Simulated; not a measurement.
# Formation energy of V_Br–H₂ in KBr

A Br vacancy with two hydrogen atoms (V_Br–H₂) in KBr (Fm3̄m), in a supercell of 54 atoms. The energies are r²SCAN results of an electronic-structure code, at geometries from PBEsol. Formation energies are given with chemical potentials of the pure elements. For Br that is the Br-rich limit. Other conditions shift all charge states alike, by an amount that depends on the compounds of H too. The solid line is the lowest formation energy, dotted lines continue each charge state, and the slope is the charge.

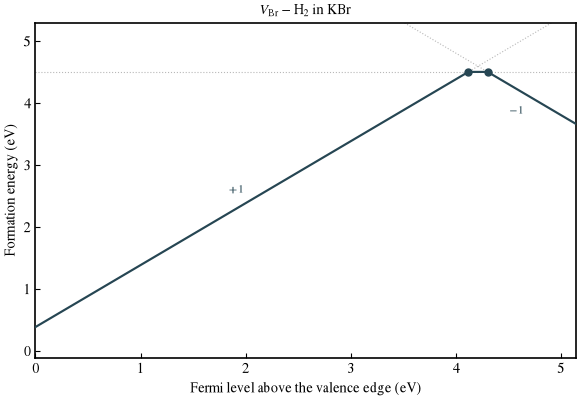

From the valence edge to the conduction edge the lowest charge state goes +1 → 0 → −1. The transition levels are ε(+1/0) = 4.12 eV and ε(0/−1) = 4.30 eV, counted from the valence edge. The range of 0 is narrower than the shift that the finite-size corrections give these levels, so it is uncertain.

Charge states from +1 to −1 were run. The corrections for finite cell size reach 0.42 eV. The gap is 5.14 eV in r²SCAN, as a rule still less than the measured one. The chemical potential of H is that of the pure element; where a compound with the host's elements holds it more firmly, the true limit is lower, which raises all these energies alike and leaves the levels alone.

Values given without a source come from calculations.

Wall times in the study that this comes from, which may hold more runs than are used here, all on 4 threads of Arm Neoverse V1, shared host:

| run | level | formula | atoms | charge | k-mesh | cutoff | wall time |
| --- | --- | --- | --- | --- | --- | --- | --- |
| SCF | r2SCAN | K27H2Br26 | 55 | -1 | 1×1×1 | 500 eV | 77 s |
| SCF and fields at the nuclei | r2SCAN, spin-polarised | K27H2Br26 | 55 | -1 | 1×1×1 | 500 eV | 3.8 min |
| SCF and fields at the nuclei | r2SCAN, spin-polarised | K27H2Br26 | 55 | 0 | 1×1×1 | 500 eV | 3.2 min |
| SCF | r2SCAN | K27H2Br26 | 55 | +1 | 1×1×1 | 500 eV | 71 s |
| SCF and fields at the nuclei | r2SCAN, spin-polarised | K27H2Br26 | 55 | +1 | 1×1×1 | 500 eV | 3.1 min |
| SCF and bands | r2SCAN | KBr | 2 | 0 | 3×3×3 | 500 eV | 1.4 s |
| place-levels (post-processing) | r2SCAN | K27H2Br26 | 55 | 0 | – | – | 0.3 s |

Each time is that of one step. Some steps read the files of earlier runs, which need not all be listed here.
